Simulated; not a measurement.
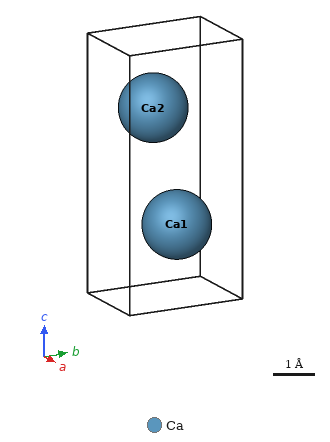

The structure as given in the input (spheres-only view of the cell of the calculation, seen slightly off an axis; atoms are numbered from 1 in the order of the input).

## Single-point calculation, with input and output: Ca

- system: Ca (P6₃/mmc, 2 atoms in the cell)
- method: DFT, PBE, plane waves, PAW, no spin polarisation

The structure derives from an entry of the Crystallography Open Database. Figures and captions count atoms from 1; the log counts them from 0 in places.

The program's output:
```
Engine: dft, x86_64-unknown-linux-gnu
Pseudopotentials: kind: paw
Pseudopotential: Ca, paw, valence charge 10, recommended cutoff 420 eV (normal), Ca.paw
Functional definition: PBE
  parameter kappa = 0.804
  parameter beta = 0.06672455060314922
  exchange = pbe_x(kappa = kappa, mu = beta*pi^2/3)
  correlation = pbe_c(beta = beta)
Crystal: 2 atoms, lattice volume = 89.443 Å³
Basis set: ecut = 420 eV, 1761 PW (Γ), exchange–correlation on 54×54×90 points (8 copies of the dense FFT grid, shifted against one another)
Bands: 14, of which v1, the nominal top of the filled ones, is band 10 counted from 1 (9 counted from 0)
Symmetry: 24 space group operations
Space group: P63/mmc (ITA 194), of the structure as read, at distance tolerance 4.5e-5 Å
k-points: 135 of 1800
Non-local potential: Ca, projectors of the file, l = 0: 3, l = 1: 2, l = 2: 2
PAW form: soft (Blöchl's): semilocal exchange-correlation on the pseudo side does not see the compensation charge
PAW one-centre angular grid: Ca, 110 points (default); XC on 64 Gauss nodes
Initial density: superposition of atomic densities (neutral atoms: chi_scale 0, normalization atom), corrected by the library's trained network
Initial wavefunctions: pseudopotential atomic-orbital guess
Functional: x = pbe(κ = 0.804, μ = 0.2195149727645171), c = pbe(β = 0.06672455060314922)
SCF iter   1: F=—  HF=-3633.713433 eV  |F-HF|=—  |Δ(HF+E_count)|=         —  Δρ=1.28e-3  dr2=3.23e-3  ethr=1.77e-3  ⟨swp⟩=7.0  Hψ=12098  notcnv=0
preconditioner: auto → Kerker (q_TF=auto, 2.126 Å⁻¹)  [metal: Δε(μ)=0.018 eV  Ē_g=2.491 eV  σ=0.150 eV  W_gap=0.07  n_scr=22 (ndim 8)  ℏωp=7.9 eV  f_vac=0.000  D(μ)=2.48/eV (n_scr^D=22)]
SCF iter   2: F=—  HF=-3633.713896 eV  |F-HF|=—  |Δ(HF+E_count)|=   4.63e-4  Δρ=8.38e-4  dr2=1.46e-3  ethr=1.62e-5  ⟨swp⟩=1.4  Hψ=3073  notcnv=0
SCF iter   3: F=—  HF=-3633.713730 eV  |F-HF|=—  |Δ(HF+E_count)|=   1.66e-4  Δρ=1.95e-4  dr2=8.40e-5  ethr=7.30e-6  ⟨swp⟩=1.1  Hψ=1900  notcnv=0
SCF iter   4: F=—  HF=-3633.713717 eV  |F-HF|=—  |Δ(HF+E_count)|=   1.30e-5  Δρ=4.66e-5  dr2=1.07e-6  ethr=4.20e-7  ⟨swp⟩=1.9  Hψ=2057  notcnv=0
SCF iter   5: F=—  HF=-3633.713719 eV  |F-HF|=—  |Δ(HF+E_count)|=   2.32e-6  Δρ=8.30e-6  dr2=1.01e-7  ethr=5.33e-9  ⟨swp⟩=2.9  Hψ=3370  notcnv=0
SCF iter   6: F=-3633.713719 eV  HF=-3633.713719 eV  |F-HF|=2.06e-9  |Δ(HF+E_count)|=   1.78e-8  Δρ=2.08e-6  dr2=6.85e-9  ethr=5.00e-10  ⟨swp⟩=5.3  Hψ=8422  notcnv=0
SCF 1 converged in 6 iterations: F = -3633.713719 eV  dr2 = 6.85e-9
  greatest PAW one-centre occupation: 0.996 electrons in one spin orbital (limit 2), on the Ca atom at site 1 (counted from 0), in its partial waves of l = 0
```

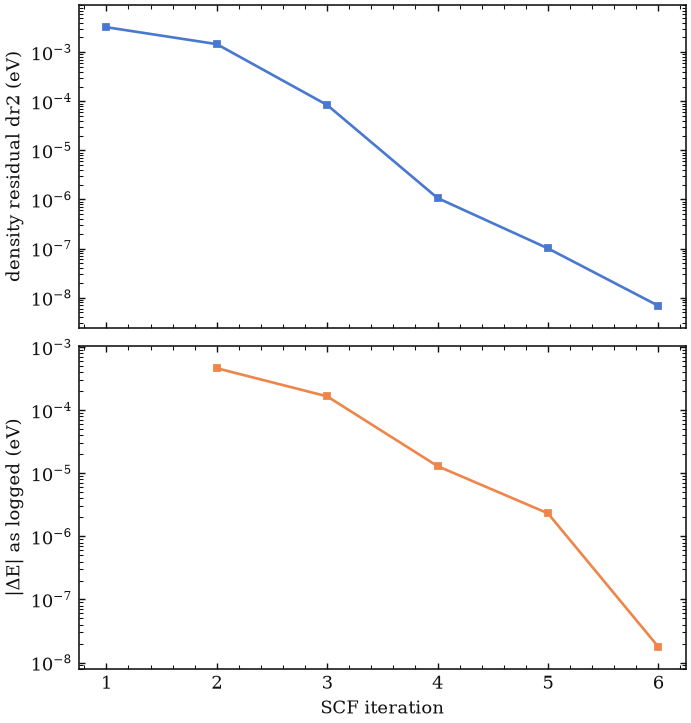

Convergence of the self-consistent field: density residual dr2 and size of the energy change against the SCF iteration. The residual falls at every step.

```
SCF converged after 6 iterations
Free energy (F): -3633.713719 eV
Harris-Foulkes:  -3633.713719 eV  (|F-HF|=2.06e-9)
Internal energy: -3633.685529 eV  (E = F + TS)
E sigma→0 (E₀):  -3633.699624 eV
Entropy (-TS):   -0.028190 eV (-14.095 meV/atom)
Fermi energy:    4.607464 eV
--- Per-component energies (eV) ---
  E_band       = -360.253220
  E_kinetic    = 549.912712
  E_local      = -1732.405319  (includes V_loc(G=0)·N_el)
  E_nonlocal   = 127.165411
  E_hartree    = 581.025027
  E_xc         = -271.299467
  E_vxc        = -338.110608  (∫ρ·V_xc dr)
  E_paw        = -1716.420675  (= ΣΔE_a)
  E_vpaw       = -128.867956  (= ΣTr[D̂ρ^β])
  E_aug_tail   = -0.000012  (compensation charges beyond the density's cutoff)
  E_ewald      = -1171.663205
  E_smearing   = -0.028190  (= −TS)
  E_closure    = 0.000000  (closes the sum)
  Σ components = -3633.713719   (vs F -3633.713719, Δ=0.00e0)
--- Forces (eV/Å), atoms counted from 1 ---
  atom   1  Ca    -0.00000000    -0.00000000    -0.00000000
  atom   2  Ca    -0.00000000     0.00000000     0.00000000
  max |Σ_I F_I| component: 6.94e-18 eV/Å
--- Stress (GPa, compression-positive) ---
       -0.857408      -0.000000       0.000000
       -0.000000      -0.857408       0.000000
        0.000000       0.000000      -0.799223
  P = ⅓ Tr σ = -0.8380 GPa (-8.380 kbar)
--- Band table (eV; the first three rows and the last of 135) ---
  k-point 0: bands = ["-37.6021", "-37.5920", "-18.6299", "-18.5419", "-18.5419", "-18.5266", "-18.5266", "-18.5201", "0.6310", "3.5718", "4.3388", "6.7826", "6.7990", "6.7990"]
  k-point 1: bands = ["-37.6017", "-37.5924", "-18.6258", "-18.5413", "-18.5413", "-18.5271", "-18.5271", "-18.5244", "0.6944", "3.2262", "4.6468", "6.7225", "6.7798", "6.7798"]
  k-point 2: bands = ["-37.6006", "-37.5935", "-18.6141", "-18.5396", "-18.5396", "-18.5364", "-18.5288", "-18.5288", "0.8825", "2.6607", "5.1143", "6.5493", "6.7507", "6.7507"]
  k-point 134: bands = ["-37.5893", "-37.5893", "-18.6130", "-18.6130", "-18.5934", "-18.5934", "-18.5433", "-18.5433", "4.7389", "4.7389", "4.9301", "4.9301", "5.0613", "5.0613"]
```

This output came from the following input.

Input:
```yaml
crystal:
  lattice:
    - [3.9799995206, 0.0, 0.0]
    - [-1.9899997603, 3.4467806919, 0.0]
    - [0.0, 0.0, 6.52]
  atoms:
    - { symbol: Ca, position: [0.3333333333, 0.6666666667, 0.25] }
    - { symbol: Ca, position: [0.6666666667, 0.3333333333, 0.75] }
basis:
  ecutwfc: 420
kpoints:
  mp_grid: { grid: [15, 15, 8] }
hamiltonian:
  xc: pbe
scf:
  occupations: { method: gaussian, width: 0.15 }
  algorithm: density_mixing
output:
  forces: true
  eigenvalues: true
  stress: true
```

Run as:
```bash
dft run input.yaml --threads 1 --pin off --max-ram 1228MiB --backend cpu --events-out ev --progress --plain --runs-dir out
```

Summary:

```tsv
quantity	value
outcome	converged
space group (tolerance 0.01 Å)	P6₃/mmc (194)
electrons treated	20
free energy	−3633.7137 eV
Fermi energy	4.607 eV
gap on the k-point mesh	none (metallic)
pressure	−0.84 GPa
largest force (length of the vector)	under 0.001 eV/Å
hardware	1 thread of an x86-64 CPU, shared host
wall time	3.1 s
peak memory	0.5 GiB
```

Notes:

Settings chosen away from the usual ones: scf.algorithm set to density_mixing.
